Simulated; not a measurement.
# Electron–phonon coupling in Ru

Ruthenium (Ru), hexagonal, space group P6₃/mmc (No. 194), with a = 2.719 Å and c = 4.296 Å. Computed with PBE: phonons by linear response on 8 × 8 × 4 wavevectors and couplings interpolated to a 48 × 48 × 24 mesh, at the computed lattice constants.

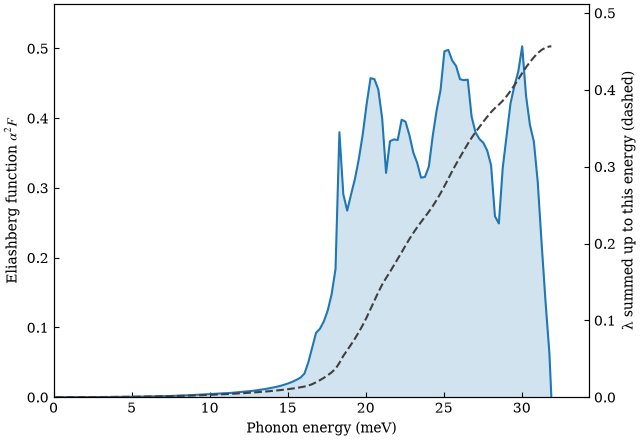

α²F counts the phonons at each energy, weighted by how strongly they scatter electrons at the Fermi level; λ is twice the integral of α²F(ω)/ω. The dashed line ends at λ = 0.46. Half of it comes from phonons under 23.6 meV, although α²F peaks at 30.0 meV: each phonon counts with one over its energy. The logarithmic mean of the phonon energies, weighted by the coupling, is 23.1 meV.

The run (DFPT phonons and electron-phonon coupling, PBE, Ru, 2 atoms, k-mesh 24×24×12, cutoff 420 eV, q-mesh 8×8×4, dense mesh 48×48×24) took 14 min on 1 × NVIDIA GB200 (shared by up to 2 runs) with 16 threads of Arm Neoverse V2, shared host.
